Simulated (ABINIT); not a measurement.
**FeS2 (Marcasite): G0W0 on several meshes in ABINIT**

Aim: the GW shift of FeS2 (Marcasite) against the k mesh.

Main program and level: ABINIT 10.8.3; PBE and many-body steps on it, plane waves.

## 1. The starting structure

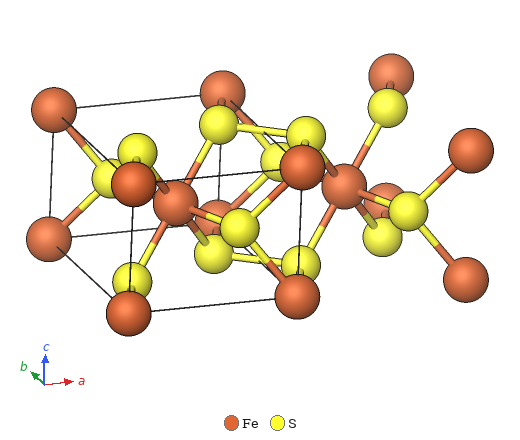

Start, viewed slightly off an axis; iron orange, sulfur yellow. 2×1×1 cells are drawn. Some periodic images of atoms are drawn too.

Coordinates:

```cif
data_structure
_symmetry_space_group_name_H-M 'P 1'
_symmetry_Int_Tables_number 1
_cell_length_a 4.4446
_cell_length_b 5.4246
_cell_length_c 3.3864
_cell_angle_alpha 90.000
_cell_angle_beta 90.000
_cell_angle_gamma 90.000
_cell_volume 81.65
loop_
_atom_site_label
_atom_site_type_symbol
_atom_site_fract_x
_atom_site_fract_y
_atom_site_fract_z
_atom_site_occupancy
Fe1 Fe 0.00000 0.00000 0.00000 1
Fe2 Fe 0.50000 0.50000 0.50000 1
S3 S 0.20040 0.37870 0.00000 1
S4 S 0.79960 0.62130 0.00000 1
S5 S 0.70040 0.12130 0.50000 1
S6 S 0.29960 0.87870 0.50000 1
```

The cell and positions come from the Crystallography Open Database and are kept as given unless a step says otherwise.

## 2. Empty states on the mesh, 4×2×4 mesh, 297 bands

This step: ABINIT 10.8.3; DFT, PBE, plane waves, norm-conserving pseudopotentials.

The sums over transitions need many empty states on a uniform mesh; this step solves for them.

Contents of run.abi:

```
acell 3*1.0 Angstrom
rprim 
  4.444600000000 0.000000000000 0.000000000000
  0.000000000000 5.424600000000 0.000000000000
  0.000000000000 0.000000000000 3.386400000000
ntypat 2
znucl 26 16
natom 6
typat 1 1 2 2 2 2
xred 
  0.000000000000 0.000000000000 0.000000000000
  0.500000000000 0.500000000000 0.500000000000
  0.200400000000 0.378700000000 0.000000000000
  0.799600000000 0.621300000000 0.000000000000
  0.700400000000 0.121300000000 0.500000000000
  0.299600000000 0.878700000000 0.500000000000
pp_dirpath "pseudos"
pseudos "Fe.upf, S.upf"
ecut 41
ngkpt 4 2 4
nshiftk 1
shiftk 0 0 0
kptopt 1
chksymbreak 0
iscf -2
irdden 1
istwfk *1
nband 297
nbdbuf 26
tolwfr 1e-09
nstep 60
prtvol 0
indata_prefix "in"
outdata_prefix "out"
tmpdata_prefix "tmp"
```

The run is started by

```console
$ OMP_NUM_THREADS=1 mpirun -n 16 abinit run.abi > log
```

Numbers of over 12 decimals in the logs are rounded to 6 here.

The log of the run:

```text
.Version 10.8.3 of ABINIT. v10.8.2 released Aug 2026.

 Symmetries : space group Pn n m (# 58); Bravais oP (primitive ortho.)
[... echo of the input left out ...]
== DATASET  1 ==================================================================
-   mpi_nproc: 16, omp_nthreads: 1 (-1 if OMP is not activated)
-    --> not optimal distribution: autoparal keyword recommended in input file <--

--- !DatasetInfo
iteration_state: {dtset: 1, }
dimensions: {natom: 6, nkpt: 18, mband: 297, nsppol: 1, nspinor: 1, nspden: 1, mpw: 6944, }
cutoff_energies: {ecut:  41.0, pawecutdg:  -1.0, }
[...]
4.39931    4.42599    4.44306    4.44379    4.44923    4.45066    4.46645    4.47808
   4.47918    4.51691    4.51780    4.54292    4.55020    4.55252    4.55567    4.55862
   4.56532
 prteigrs : prtvol=0 or 1, do not print more k-points.

== END DATASET(S) ==============================================================
================================================================================

 -outvars: echo values of variables after computation  --------
            nband         297
             nkpt          18
          spgroup          58
 [... the other variables as echoed above ...]

 Calculation completed.
```

It took 6.6 min on 16 MPI ranks of Arm Neoverse N1, shared host; peak memory 1.9 GiB.

Numbers from this step:

- gap: 0.8106 eV
- k of the valence top: 0, 0.5, 0.25
- k of the conduction bottom: 0, 0.5, 0.5
- least direct gap: 1.134 eV
- k points computed: 18
- lowest point of the top converged band, above the valence top: 104.0648 eV

On this mesh the gap is 0.811 eV.

The density comes from a self-consistent run that is not shown.

## 3. Screening, 4×2×4 mesh, 127 bands, screening to 141.5 eV

The RPA dielectric matrix is built and inverted for each q.

This step: RPA screening on PBE, plane waves, norm-conserving pseudopotentials.

Changes to run.abi since step 2:

```diff
@@ -24,10 +24,11 @@
 chksymbreak 0
-iscf -2
-irdden 1
 istwfk *1
-nband 297
-nbdbuf 26
-tolwfr 1e-09
-nstep 60
-prtvol 0
+occopt 1
+irdwfk 1
+optdriver 3
+nband 127
+ecuteps 5.2
+inclvkb 2
+awtr 1
+symchi 1
 indata_prefix "in"
```

The log of the run:

```text
.Version 10.8.3 of ABINIT. v10.8.2 released Aug 2026.

 Symmetries : space group Pn n m (# 58); Bravais oP (primitive ortho.)
[... echo of the input left out ...]
== DATASET  1 ==================================================================
-   mpi_nproc: 16, omp_nthreads: 1 (-1 if OMP is not activated)

--- !DatasetInfo
iteration_state: {dtset: 1, }
dimensions: {natom: 6, nkpt: 18, mband: 127, nsppol: 1, nspinor: 1, nspden: 1, mpw: 6944, }
cutoff_energies: {ecut:  41.0, pawecutdg:  -1.0, }
electrons: {nelect:   5.60000000E+01, charge:   0.00000000E+00, occopt:   1.00000000E+00, tsmear:   1.00000000E-02, }

 SCREENING: Calculation of the susceptibility and dielectric matrices

 Based on a program developped by R.W. Godby, V. Olevano, G. Onida, and L. Reining.
 Incorporated in ABINIT by V. Olevano, G.-M. Rignanese, and M. Torrent.
.Using double precision arithmetic ; gwpc =  8

[... cell and pseudopotentials left out ...]
--------------------------------------------------------------------------------

 ==== K-mesh for the wavefunctions ====
 Number of points in the irreducible wedge :    18
[... list of points left out ...]
 Together with  8 symmetry operations and time-reversal symmetry
 yields    32 points in the full Brillouin Zone.

 ==== Q-mesh for the screening function ====
 Number of points in the irreducible wedge :    18
[... list of points left out ...]
 Together with  8 symmetry operations and time-reversal symmetry
 yields    32 points in the full Brillouin Zone.

 setmesh: FFT mesh size selected  =    40x   48x   30
          total number of points  =        57600

 vcoul_init : cutoff-mode = AUXILIARY_FUNCTION
 q-points for optical limit:   1
     1)      0.000010    0.000020    0.000030

- screening: taking advantage of time-reversal symmetry
- Maximum band index for partially occupied states nbvw = 28
- Remaining bands to be divided among processors   nbcw = 99
- Number of bands treated by each node ~6

 Number of electrons calculated from density =   56.0000; Expected =   56.0000
 average of density, n =  0.101637
 r_s =    1.3293
 omega_plasma =   30.7526 [eV]

 calculating chi0 at frequencies [eV] :
  1    0.000000E+00    0.000000E+00
  2    0.000000E+00    3.075261E+01

--------------------------------------------------------------------------------
  q-point number  1        q = ( 0.000000, 0.000000, 0.000000) [r.l.u.]
--------------------------------------------------------------------------------
[... chi0 elements left out ...]
 For q-point:  0.000010 0.000020 0.000030
  dielectric constant =  19.7531
  dielectric constant without local fields =  20.4953

  Average fulfillment of the sum rule on Im[epsilon] for q-point    1 :     50.07  [%]
[... wings left out ...]
  q-point number  2        q = ( 0.250000, 0.000000, 0.000000) [r.l.u.]
--------------------------------------------------------------------------------
[... chi0 elements left out ...]
  Average fulfillment of the sum rule on Im[epsilon] for q-point    2 :     59.11  [%]

 [... 16 further q-points ...]
```

Elapsed: 5.3 min, on 16 MPI ranks; peak memory 11 GiB.

This step gave:

* ε∞ with local fields, on this mesh, along the program's q direction: 19.75
* the same without local fields: 20.50
* plasma frequency: 30.75 eV
* plane waves in the screening matrix: 321

Local fields lower ε∞ by 4 %. On a Γ-centred mesh this coarse the value itself is usually too large, while a short band sum pulls it down.

## 4. 4×2×4

The self-energy is evaluated for the states that the input lists, and the levels follow from it, in one-shot runs by the linearised quasiparticle equation.

This step: G0W0 on PBE, plane waves, norm-conserving pseudopotentials.

Changes to run.abi since step 3:

```diff
@@ -27,8 +27,19 @@
 irdwfk 1
-optdriver 3
+optdriver 4
 nband 127
+gwcalctyp 0
+ecutsigx 41
+symsigma 1
+nkptgw 3
+kptgw 
+  0.0000000000 0.5000000000 0.2500000000
+  0.0000000000 0.5000000000 0.5000000000
+  0.0000000000 0.0000000000 0.0000000000
+bdgw 
+  27 30
+  27 30
+  27 30
 ecuteps 5.2
-inclvkb 2
-awtr 1
-symchi 1
+irdscr 1
+ppmodel 1
 indata_prefix "in"
```

The log of the run:

```text
.Version 10.8.3 of ABINIT. v10.8.2 released Aug 2026.

 Symmetries : space group Pn n m (# 58); Bravais oP (primitive ortho.)
[... echo of the input left out ...]
== DATASET  1 ==================================================================
-   mpi_nproc: 16, omp_nthreads: 1 (-1 if OMP is not activated)

--- !DatasetInfo
iteration_state: {dtset: 1, }
dimensions: {natom: 6, nkpt: 18, mband: 127, nsppol: 1, nspinor: 1, nspden: 1, mpw: 6944, }
cutoff_energies: {ecut:  41.0, pawecutdg:  -1.0, }
electrons: {nelect:   5.60000000E+01, charge:   0.00000000E+00, occopt:   1.00000000E+00, tsmear:   1.00000000E-02, }

 SIGMA: Calculation of the GW corrections

 Based on a program developped by R.W. Godby, V. Olevano, G. Onida, and L. Reining.
 Incorporated in ABINIT by V. Olevano, G.-M. Rignanese, and M. Torrent.
.Using double precision arithmetic ; gwpc =  8

[... cell and pseudopotentials left out ...]
--------------------------------------------------------------------------------

 ==== K-mesh for the wavefunctions ====
 Number of points in the irreducible wedge :    18
[... list of points left out ...]
 Together with  8 symmetry operations and time-reversal symmetry
 yields    32 points in the full Brillouin Zone.

 ==== Q-mesh for screening function ====
 Number of points in the irreducible wedge :    18
[... list of points left out ...]
 Together with  8 symmetry operations and time-reversal symmetry
 yields    32 points in the full Brillouin Zone.

 vcoul_init : cutoff-mode = AUXILIARY_FUNCTION
 q-points for optical limit:   1
     1)      0.000010    0.000020    0.000030
 setmesh: FFT mesh size selected  =    50x   60x   40
          total number of points  =       120000

 Number of electrons calculated from density =   56.0000; Expected =   56.0000
 average of density, n =  0.101637
 r_s =    1.3293
 omega_plasma =   30.7526 [eV]

 === KS Band Gaps ===
  >>>> For spin  1
   Minimum direct gap =   1.1345 [eV], located at k-point      :   0.0000  0.5000  0.5000
   Fundamental gap    =   0.8106 [eV], Top of valence bands at :   0.0000  0.5000  0.2500
                                       Bottom of conduction at :   0.0000  0.5000  0.5000
 SIGMA fundamental parameters:
 PLASMON POLE MODEL  1
 number of plane-waves for SigmaX                 6907
 number of plane-waves for SigmaC and W            321
 number of plane-waves for wavefunctions          6907
 number of bands                                   127
 number of independent spin polarizations            1
 number of spinorial components                      1
 number of k-points in IBZ                          18
 number of q-points in IBZ                          18
 number of symmetry operations                       8
 number of k-points in BZ                           32
 number of q-points in BZ                           32
 number of frequencies for dSigma/dE                 9
 frequency step for dSigma/dE [eV]                0.25
 number of omega for Sigma on real axis              0
 max omega for Sigma on real axis  [eV]           0.00
 zcut for avoiding poles [eV]                     0.10

 EPSILON^-1 parameters (SCR file):
 dimension of the eps^-1 matrix on file            321
 dimension of the eps^-1 matrix used               321
 number of plane-waves for wavefunctions          6907
 number of bands                                   127
 number of q-points in IBZ                          18
 number of frequencies                               2
 number of real frequencies                          1
 number of imag frequencies                          1

 matrix elements of self-energy operator (all in [eV])

 Perturbative Calculation

--- !SelfEnergy_ee
iteration_state: {dtset: 1, }
kpoint     : [   0.000,    0.500,    0.250, ]
spin       : 1
KS_gap     :    1.334
QP_gap     :    1.457
Delta_QP_KS:    0.123
data: !SigmaeeData |
     Band     E0 <VxcDFT>   SigX SigC(E0)      Z dSigC/dE  Sig(E)    E-E0       E
       27   9.279 -25.350 -30.028   6.000   0.720  -0.389 -24.399   0.951  10.231
       28   9.279 -25.350 -30.028   6.000   0.720  -0.389 -24.399   0.951  10.231
       29  10.614 -23.283 -17.847  -3.977   0.736  -0.358 -22.209   1.074  11.688
       30  10.614 -23.283 -17.847  -3.977   0.736  -0.358 -22.209   1.074  11.688

--- !SelfEnergy_ee
iteration_state: {dtset: 1, }
kpoint     : [   0.000,    0.500,    0.500, ]
spin       : 1
KS_gap     :    1.134
QP_gap     :    1.393
Delta_QP_KS:    0.258
data: !SigmaeeData |
     Band     E0 <VxcDFT>   SigX SigC(E0)      Z dSigC/dE  Sig(E)    E-E0       E
       27   8.956 -27.082 -32.596   7.075   0.704  -0.420 -25.983   1.099  10.055
       28   8.956 -27.082 -32.596   7.075   0.704  -0.420 -25.983   1.099  10.055
[...]
--- !SelfEnergy_ee
iteration_state: {dtset: 1, }
kpoint     : [   0.000,    0.000,    0.000, ]
spin       : 1
KS_gap     :    1.739
QP_gap     :    0.964
Delta_QP_KS:   -0.775
data: !SigmaeeData |
     Band     E0 <VxcDFT>   SigX SigC(E0)      Z dSigC/dE  Sig(E)    E-E0       E
[...]
28   8.753 -25.487 -27.657   3.622   0.721  -0.388 -24.441   1.046   9.800
       29  10.492 -13.170  -9.432  -3.394   0.787  -0.271 -12.899   0.271  10.763
       30  10.678 -26.700 -22.327  -2.559   0.722  -0.385 -25.390   1.310  11.988

== END DATASET(S) ==============================================================
================================================================================

 -outvars: echo values of variables after computation  --------
           etotal      0.0000000000E+00
            nband         127
             nkpt          18
          spgroup          58
 [... the other variables as echoed above ...]

 Calculation completed.
```

Run time: 26 s. Hardware: 16 MPI ranks; peak memory 5.6 GiB; 6.8 min of CPU time.

This step gave:

- G0W0 gap on the points computed: 0.532 eV
- starting gap on the mesh: 0.8106 eV
- k of the valence top: 0, 0.5, 0.25
- k of the conduction bottom: 0, 0, 0
- Z at the valence top: 0.72
- Z at the conduction bottom: 0.787
- least direct G0W0 gap on the computed points: 0.9630 eV

The gap on the mesh goes from 0.81 eV to 0.53 eV, a correction of −0.28 eV.

## 5. Empty states on the mesh, 2×2×2 mesh, 139 bands

This step: DFT, PBE, plane waves, norm-conserving pseudopotentials.

Changes to run.abi since step 4:

```diff
@@ -19,3 +19,3 @@
 ecut 41
-ngkpt 4 2 4
+ngkpt 2 2 2
 nshiftk 1
@@ -24,22 +24,10 @@
 chksymbreak 0
+iscf -2
+irdden 1
 istwfk *1
-occopt 1
-irdwfk 1
-optdriver 4
-nband 127
-gwcalctyp 0
-ecutsigx 41
-symsigma 1
-nkptgw 3
-kptgw 
-  0.0000000000 0.5000000000 0.2500000000
-  0.0000000000 0.5000000000 0.5000000000
-  0.0000000000 0.0000000000 0.0000000000
-bdgw 
-  27 30
-  27 30
-  27 30
-ecuteps 5.2
-irdscr 1
-ppmodel 1
+nband 139
+nbdbuf 12
+tolwfr 1e-09
+nstep 60
+prtvol 0
 indata_prefix "in"
```

The log of the run:

```text
.Version 10.8.3 of ABINIT. v10.8.2 released Aug 2026.

 Symmetries : space group Pn n m (# 58); Bravais oP (primitive ortho.)
[... echo of the input left out ...]
== DATASET  1 ==================================================================
-   mpi_nproc: 16, omp_nthreads: 1 (-1 if OMP is not activated)
-    --> not optimal distribution: autoparal keyword recommended in input file <--

--- !DatasetInfo
iteration_state: {dtset: 1, }
dimensions: {natom: 6, nkpt: 8, mband: 139, nsppol: 1, nspinor: 1, nspden: 1, mpw: 6944, }
cutoff_energies: {ecut:  41.0, pawecutdg:  -1.0, }
[...]
2.23084    2.23243    2.23588    2.25172    2.25731    2.25803    2.29637    2.30302
   2.34777    2.35336    2.35682    2.39115    2.39587    2.41357    2.42937    2.43256
   2.44922    2.48630    2.48876
 prteigrs : prtvol=0 or 1, do not print more k-points.

== END DATASET(S) ==============================================================
================================================================================

 -outvars: echo values of variables after computation  --------
            nband         139
             nkpt           8
          spgroup          58
 [... the other variables as echoed above ...]

 Calculation completed.
```

It took 58 s on 16 MPI ranks; peak memory 1.2 GiB; 15 min of CPU time.

Numbers from this step:

- gap: 0.9034 eV
- k of the valence top: 0.5, 0, 0
- k of the conduction bottom: 0, 0.5, 0.5
- least direct gap: 1.134 eV
- k points computed: 8
- lowest point of the top converged band, above the valence top: 53.3008 eV

On this mesh the gap is 0.903 eV.

## 6. Screening, 2×2×2 mesh, 127 bands, screening to 141.5 eV

This step: RPA screening on PBE, plane waves, norm-conserving pseudopotentials.

Changes to run.abi since step 5:

```diff
@@ -24,10 +24,11 @@
 chksymbreak 0
-iscf -2
-irdden 1
 istwfk *1
-nband 139
-nbdbuf 12
-tolwfr 1e-09
-nstep 60
-prtvol 0
+occopt 1
+irdwfk 1
+optdriver 3
+nband 127
+ecuteps 5.2
+inclvkb 2
+awtr 1
+symchi 1
 indata_prefix "in"
```

The log of the run:

```text
.Version 10.8.3 of ABINIT. v10.8.2 released Aug 2026.

 Symmetries : space group Pn n m (# 58); Bravais oP (primitive ortho.)
[... echo of the input left out ...]
== DATASET  1 ==================================================================
-   mpi_nproc: 16, omp_nthreads: 1 (-1 if OMP is not activated)

--- !DatasetInfo
iteration_state: {dtset: 1, }
dimensions: {natom: 6, nkpt: 8, mband: 127, nsppol: 1, nspinor: 1, nspden: 1, mpw: 6944, }
cutoff_energies: {ecut:  41.0, pawecutdg:  -1.0, }
electrons: {nelect:   5.60000000E+01, charge:   0.00000000E+00, occopt:   1.00000000E+00, tsmear:   1.00000000E-02, }

 SCREENING: Calculation of the susceptibility and dielectric matrices

 Based on a program developped by R.W. Godby, V. Olevano, G. Onida, and L. Reining.
 Incorporated in ABINIT by V. Olevano, G.-M. Rignanese, and M. Torrent.
.Using double precision arithmetic ; gwpc =  8

[... cell and pseudopotentials left out ...]
--------------------------------------------------------------------------------

 ==== K-mesh for the wavefunctions ====
 Number of points in the irreducible wedge :     8
[... list of points left out ...]
 Together with  8 symmetry operations and time-reversal symmetry
 yields     8 points in the full Brillouin Zone.

 ==== Q-mesh for the screening function ====
 Number of points in the irreducible wedge :     8
[... list of points left out ...]
 Together with  8 symmetry operations and time-reversal symmetry
 yields     8 points in the full Brillouin Zone.

 setmesh: FFT mesh size selected  =    40x   48x   30
          total number of points  =        57600

 vcoul_init : cutoff-mode = AUXILIARY_FUNCTION
 q-points for optical limit:   1
     1)      0.000010    0.000020    0.000030

- screening: taking advantage of time-reversal symmetry
- Maximum band index for partially occupied states nbvw = 28
- Remaining bands to be divided among processors   nbcw = 99
- Number of bands treated by each node ~6

 Number of electrons calculated from density =   56.0000; Expected =   56.0000
 average of density, n =  0.101637
 r_s =    1.3293
 omega_plasma =   30.7526 [eV]

 calculating chi0 at frequencies [eV] :
  1    0.000000E+00    0.000000E+00
  2    0.000000E+00    3.075261E+01

--------------------------------------------------------------------------------
  q-point number  1        q = ( 0.000000, 0.000000, 0.000000) [r.l.u.]
--------------------------------------------------------------------------------
[... chi0 elements left out ...]
 For q-point:  0.000010 0.000020 0.000030
  dielectric constant =  18.1860
  dielectric constant without local fields =  18.9447

  Average fulfillment of the sum rule on Im[epsilon] for q-point    1 :     50.09  [%]
[... wings left out ...]
  q-point number  2        q = ( 0.500000, 0.000000, 0.000000) [r.l.u.]
--------------------------------------------------------------------------------
[... chi0 elements left out ...]
  Average fulfillment of the sum rule on Im[epsilon] for q-point    2 :     55.29  [%]

 [... 6 further q-points ...]
```

Wall time 48 s (16 MPI ranks); peak memory 5.6 GiB; 13 min of CPU time.

Numbers from this step:

```yaml
eps_infinity_with_local_fields_on_this_mesh_along_the_program_s_q_direction: 18.19
the_same_without_local_fields: 18.94
plasma_frequency: 30.75 eV
plane_waves_in_the_screening_matrix: 321
```

(Continued in part 2 of 2.)

[Paths, hosts, dates, memory and timing lines, banners, echoed tables and standing remarks are left out of the program output.]

[Logs are printed without paths, hosts, clocks, repeated set-up lines and the standing remarks that a program may print on its own settings, such as how far it seeks lower states.]

[Runs of the session that timed out or met a known fault of the program may be left out.]

[Hosts, paths, dates, database ids (printed as entryN), source tags and the programs' standing remarks are cut or masked in the printed files.]

[G0W0 gaps are taken among the corrected bands and points alone; a level outside them can change the order at an edge.]

[Where the unnamed code stands beside ABINIT at settings called matched, ABINIT's density can come from a denser mesh and the files from another edition; pairs whose starting gaps differed by over 0.03 eV were left out, so agreement reads better than it is.]
